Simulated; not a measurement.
**Run report: C3H10AlCl, geometry relaxation**

System: C3H10AlCl.
Method: RKS PBE0-D4/def2-SVP.

The input holds or restrains some coordinates. Forces given for the steps count only the free coordinates.

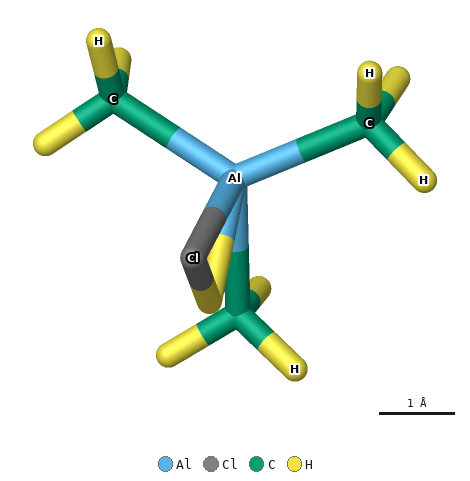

Figure 1. The structure as given in the input (stick view, seen at a tilt). Sticks mark near contacts.

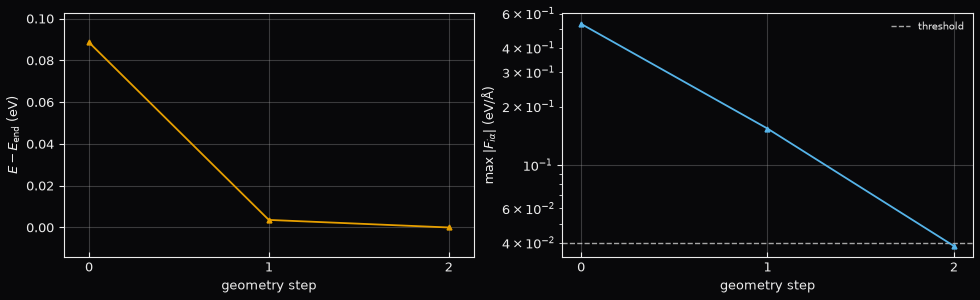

Figure 2. Progress of the restrained relaxation, step by step (the first geometry is step 0 here and step 1 in the log).

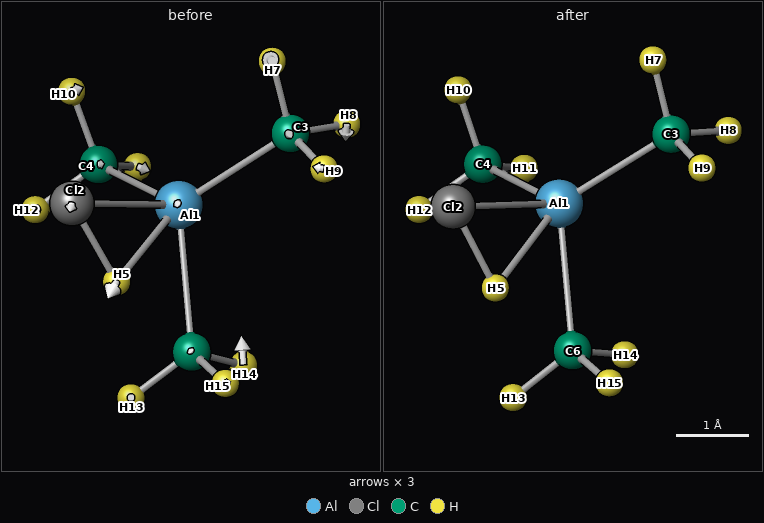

Figure 3. Before (left) and after (right) the restrained relaxation, at one scale (ball-and-stick view, seen at a tilt). The white arrows give the displacements, magnified 3 times. The energy falls by 0.089 eV in 2 geometry steps. Largest force component: 0.53 eV/Å at the start, 0.038 eV/Å at the end. The atom that moves furthest after the best rigid fit is H14 (0.15 Å). By element the largest moves are H 0.15 Å, Cl 0.06 Å, C 0.04 Å, Al 0.04 Å. Distances before and after: Al1–H5 1.855 → 1.966 Å, Al1–C3 1.990 → 1.959 Å, C6–H14 1.099 → 1.110 Å, C3–H8 1.094 → 1.104 Å. Among the angles that change: Al1–C6–H14 99.6° → 92.9°, Al1–Cl2–H5 53.2° → 57.8°, Al1–H5–Cl2 90.5° → 86.0°. (Atoms are counted from 1 in the order of the input.)

The input that produced these results follows, with the program's output.

### Input file
```yaml
crystal:
  periodic: [false, false, false]
  atoms:
    - {symbol: Al, position_ang: [0.060700, -0.196700, -0.097100]}
    - {symbol: Cl, position_ang: [1.960100, 0.382600, -1.291600]}
    - {symbol: C, position_ang: [0.760900, -1.455800, 1.276100]}
    - {symbol: C, position_ang: [-1.247000, -0.650600, -1.527000]}
    - {symbol: H, position_ang: [1.195800, 1.211300, -0.511200]}
    - {symbol: C, position_ang: [-0.113300, 1.757600, 0.581100]}
    - {symbol: H, position_ang: [1.277800, -2.320000, 0.843800]}
    - {symbol: H, position_ang: [-0.035600, -1.870700, 1.901200]}
    - {symbol: H, position_ang: [1.474100, -0.989300, 1.965500]}
    - {symbol: H, position_ang: [-0.954200, -1.530400, -2.110900]}
    - {symbol: H, position_ang: [-2.238600, -0.879900, -1.125300]}
    - {symbol: H, position_ang: [-1.394500, 0.159000, -2.251200]}
    - {symbol: H, position_ang: [-0.377000, 2.554400, -0.124400]}
    - {symbol: H, position_ang: [-1.008500, 1.654500, 1.209800]}
    - {symbol: H, position_ang: [0.639300, 2.174000, 1.261000]}
basis:
  gaussian: {orbitals: def2-SVP}
hamiltonian: {xc: pbe0, dispersion: d4}
relax: {f_tol: 0.04, max_steps: 150, escape_saddle: false, constraints: [{distance: [0, 5]}, {distance: [1, 4]}, {distance: [0, 1]}, {distance: [4, 5]}]}
```

Launch command:
```bash
dft run in.yaml --threads 8 --pin off --events-out ev --progress --plain --max-ram 19148MiB
```

### Output
```
Functional definition: PBE0
  name "PBE0"
  cite "Adamo & Barone, J. Chem. Phys. 110, 6158 (1999) doi:10.1063/1.478522"
  cite "Perdew, Burke & Ernzerhof, Phys. Rev. Lett. 77, 3865 (1996) doi:10.1103/PhysRevLett.77.3865"
  parent pbe
  parameter a = 0.25
  parameter kappa = 0.804
  parameter beta = 0.06672455060314922
  exchange = (1 - a)*pbe_x(kappa = kappa, mu = beta*pi^2/3) + a*exact_x
  correlation = pbe_c(beta = beta)
1375 factors; integrals over basis functions are off by at most 3.1e-4 eV
mean field evaluation 1: about -22361.6321 eV, gradient 7.2e1 eV
mean field evaluation 2: about -22356.2057 eV, gradient 8.1e1 eV
mean field evaluation 4: about -22374.5403 eV, gradient 3.0e0 eV
mean field evaluation 8: about -22374.5759 eV, gradient 1.1e-1 eV
mean field evaluation 16: about -22374.5760 eV, gradient 3.1e-5 eV
mean field -22374.57596142 eV, -822.2505005498 hartree, gradient 3.1e-5 eV, S^2 0.000000; 0 other end points of the search recorded, 0 dependent functions left out
the calculation of the forces begins
reference -22374.57599162 eV, -822.2505016596 hartree; 29, 29 occupied and 99, 99 virtual orbitals, 1375 factors
relax step   1: F+E_penalty+E_count = -22374.84661888 eV  Δ(F+E_penalty+E_count) = +0.000e0 eV  max|allowed force component| = 5.311e-1 eV/Å  Δτ_max = 0.0000 Å  (25 SCF iters, accepted)
  distance Al 0 - C 5 held at 2.075938 Å   reaction = -2.4191e-1 eV/Å
  distance Cl 1 - H 4 held at 1.371103 Å   reaction = -3.1100e-1 eV/Å
  distance Al 0 - Cl 1 held at 2.317356 Å   reaction = -1.3210e0 eV/Å
  distance H 4 - C 5 held at 1.790337 Å   reaction = +5.7946e-1 eV/Å
these checks for a lower state are left out or cut short: starts, cluster_reference, orbital_swaps, neighbouring_geometries, increment
1375 factors; integrals over basis functions are off by at most 3.2e-4 eV
mean field -22374.65897356 eV, -822.2535511896 hartree, gradient 6.4e-6 eV, S^2 0.000000; 0 other end points of the search recorded, 0 dependent functions left out
the calculation of the forces begins
reference -22374.65900340 eV, -822.2535522865 hartree; 29, 29 occupied and 99, 99 virtual orbitals, 1375 factors
relax step   2: F+E_penalty+E_count = -22374.93165220 eV  Δ(F+E_penalty+E_count) = -8.503e-2 eV  max|allowed force component| = 1.542e-1 eV/Å  Δτ_max = 0.1285 Å  (28 SCF iters, accepted)
  distance Al 0 - C 5 held at 2.075938 Å   reaction = +1.5814e-1 eV/Å
  distance Cl 1 - H 4 held at 1.371103 Å   reaction = -5.5099e-1 eV/Å
  distance Al 0 - Cl 1 held at 2.317356 Å   reaction = -1.1386e0 eV/Å
  distance H 4 - C 5 held at 1.790337 Å   reaction = +2.1125e-1 eV/Å
these checks for a lower state are left out or cut short: starts, cluster_reference, orbital_swaps, neighbouring_geometries, increment
1375 factors; integrals over basis functions are off by at most 3.1e-4 eV
mean field -22374.66197380 eV, -822.2536614467 hartree, gradient 4.1e-6 eV, S^2 0.000000; 0 other end points of the search recorded, 0 dependent functions left out
the calculation of the forces begins
reference -22374.66200359 eV, -822.2536625414 hartree; 29, 29 occupied and 99, 99 virtual orbitals, 1375 factors
relax step   3: F+E_penalty+E_count = -22374.93526979 eV  Δ(F+E_penalty+E_count) = -3.618e-3 eV  max|allowed force component| = 3.849e-2 eV/Å  Δτ_max = 0.0385 Å  (28 SCF iters, accepted)
  distance Al 0 - C 5 held at 2.075938 Å   reaction = +1.9909e-1 eV/Å
  distance Cl 1 - H 4 held at 1.371103 Å   reaction = -5.6427e-1 eV/Å
  distance Al 0 - Cl 1 held at 2.317356 Å   reaction = -1.0960e0 eV/Å
  distance H 4 - C 5 held at 1.790337 Å   reaction = +2.5846e-1 eV/Å
1375 factors; integrals over basis functions are off by at most 3.1e-4 eV
mean field evaluation 32: about -22374.6620 eV, gradient 4.1e-6 eV
mean field -22374.66197380 eV, -822.2536614467 hartree, gradient 4.1e-6 eV, S^2 0.000000; 1 other end points of the search recorded, 0 dependent functions left out
the calculation of the forces begins
reference -22374.66200359 eV, -822.2536625414 hartree; 29, 29 occupied and 99, 99 virtual orbitals, 1375 factors
Total energy: -22374.93529958 eV, -822.2637059837 hartree
Atom 0 at     0.086055    -0.206852    -0.119479 Å, force    -0.907842    -0.118205     0.613613 eV/Å
Atom 1 at     1.981712     0.433718    -1.288365 Å, force     1.196989    -0.041126    -0.863329 eV/Å
Atom 2 at     0.727937    -1.445148     1.256620 Å, force     0.011430     0.005545    -0.013643 eV/Å
Atom 3 at    -1.234617    -0.660392    -1.493662 Å, force     0.027407     0.011562     0.004149 eV/Å
Atom 4 at     1.261840     1.315622    -0.524196 Å, force    -0.516521     0.410757     0.486605 eV/Å
Atom 5 at    -0.094446     1.745532     0.562529 Å, force     0.187082    -0.260590    -0.210178 eV/Å
Atom 6 at     1.179535    -2.346211     0.806091 Å, force    -0.016080     0.013620     0.018906 eV/Å
Atom 7 at    -0.093328    -1.791412     1.908091 Å, force     0.010467     0.009052    -0.007344 eV/Å
Atom 8 at     1.490056    -0.985195     1.908085 Å, force    -0.014030    -0.018687    -0.007824 eV/Å
Atom 9 at    -0.937086    -1.561818    -2.056000 Å, force    -0.010906     0.000945     0.001901 eV/Å
Atom 10 at    -2.224689    -0.870278    -1.053851 Å, force    -0.000147     0.000749     0.004613 eV/Å
Atom 11 at    -1.369010     0.154438    -2.224362 Å, force    -0.007932    -0.010951     0.001133 eV/Å
Atom 12 at    -0.404013     2.546943    -0.128464 Å, force     0.003783    -0.006579     0.002839 eV/Å
Atom 13 at    -0.999273     1.512702     1.162025 Å, force     0.038488     0.009050    -0.024606 eV/Å
Atom 14 at     0.629329     2.158351     1.284738 Å, force    -0.002187    -0.005140    -0.006835 eV/Å
Dipole moment:     0.078124     0.197535     0.001307 e Å
```

### Trajectory as extended XYZ (Å, eV, eV/Å), 3 frames, from step=1 to step=3
```
15
Properties=species:S:1:pos:R:3:forces:R:3 step=1 energy=-22374.84662
Al    0.0607   -0.1967   -0.0971   -1.2307  -0.8675   0.6281
Cl    1.9601    0.3826   -1.2916    1.0768  -0.0095  -0.7730
C     0.7609   -1.4558    1.2761   -0.1782   0.3215  -0.2948
C    -1.2470   -0.6506   -1.5270    0.2981   0.1199   0.3451
H     1.1958    1.2113   -0.5112   -0.2311   0.8959   0.4244
C    -0.1133    1.7576    0.5811    0.4409  -0.1921  -0.3871
H     1.2778   -2.3200    0.8438    0.0823  -0.1583  -0.2465
H    -0.0356   -1.8707    1.9012   -0.3134  -0.0778   0.1625
H     1.4741   -0.9893    1.9655    0.1401   0.2185   0.0907
H    -0.9542   -1.5304   -2.1109    0.1898  -0.2327  -0.0542
H    -2.2386   -0.8799   -1.1253   -0.2911  -0.0506   0.2141
H    -1.3945    0.1590   -2.2512    0.0510   0.2573  -0.0827
H    -0.3770    2.5544   -0.1244   -0.0340   0.0961  -0.2573
H    -1.0085    1.6545    1.2098   -0.2484  -0.3103   0.1014
H     0.6393    2.1740    1.2610    0.2479  -0.0104   0.1293
15
Properties=species:S:1:pos:R:3:forces:R:3 step=2 energy=-22374.93165
Al    0.0790   -0.2064   -0.1136   -0.9783  -0.2355   0.6257
Cl    1.9742    0.4222   -1.2897    1.1803  -0.0338  -0.8490
C     0.7311   -1.4502    1.2653   -0.0265   0.1068  -0.0905
C    -1.2438   -0.6592   -1.4982    0.1141   0.0533   0.0919
H     1.2579    1.3070   -0.5255   -0.4899   0.4194   0.4692
C    -0.0933    1.7487    0.5628    0.0924  -0.2919  -0.1513
H     1.2138   -2.3318    0.8124    0.0044  -0.0263  -0.0154
H    -0.0822   -1.8282    1.9066   -0.0411   0.0088  -0.0008
H     1.4724   -0.9767    1.9295    0.0175   0.0055   0.0060
H    -0.9398   -1.5526   -2.0670    0.0148  -0.0425  -0.0183
H    -2.2373   -0.8763   -1.0736   -0.0294  -0.0058   0.0500
H    -1.3756    0.1601   -2.2228   -0.0016   0.0267  -0.0243
H    -0.3930    2.5494   -0.1323   -0.0218  -0.0007  -0.0201
H    -1.0020    1.5324    1.1703    0.1542   0.0265  -0.1022
H     0.6386    2.1615    1.2757    0.0111  -0.0106   0.0291
15
Properties=species:S:1:pos:R:3:forces:R:3 step=3 energy=-22374.93527
Al    0.0861   -0.2069   -0.1195   -0.9078  -0.1182   0.6136
Cl    1.9817    0.4337   -1.2884    1.1970  -0.0411  -0.8633
C     0.7279   -1.4451    1.2566    0.0114   0.0055  -0.0136
C    -1.2346   -0.6604   -1.4937    0.0274   0.0116   0.0041
H     1.2618    1.3156   -0.5242   -0.5165   0.4108   0.4866
C    -0.0944    1.7455    0.5625    0.1871  -0.2606  -0.2102
H     1.1795   -2.3462    0.8061   -0.0161   0.0136   0.0189
H    -0.0933   -1.7914    1.9081    0.0105   0.0091  -0.0073
H     1.4901   -0.9852    1.9081   -0.0140  -0.0187  -0.0078
H    -0.9371   -1.5618   -2.0560   -0.0109   0.0009   0.0019
H    -2.2247   -0.8703   -1.0539   -0.0001   0.0007   0.0046
H    -1.3690    0.1544   -2.2244   -0.0079  -0.0110   0.0011
H    -0.4040    2.5469   -0.1285    0.0038  -0.0066   0.0028
H    -0.9993    1.5127    1.1620    0.0385   0.0091  -0.0246
H     0.6293    2.1584    1.2847   -0.0022  -0.0051  -0.0068
```

### Summary

| quantity | value |
| --- | --- |
| outcome | converged under the restraints of the input |
| total energy | −22374.9353 eV |
| mean-field energy | −22374.6620 eV |
| dispersion energy | −0.2733 eV |
| SCF solution under orbital rotations | stable |
| largest force (length of the vector) at the end, held atoms and coordinates included | 1.476 eV/Å |
| dipole moment | 1.02 D |
| hardware | 8 threads of AMD EPYC, 23 GiB of memory available, shared host |
| wall time | 4.8 s (CPU time 31 s) |
| peak memory | 0.35 GiB |
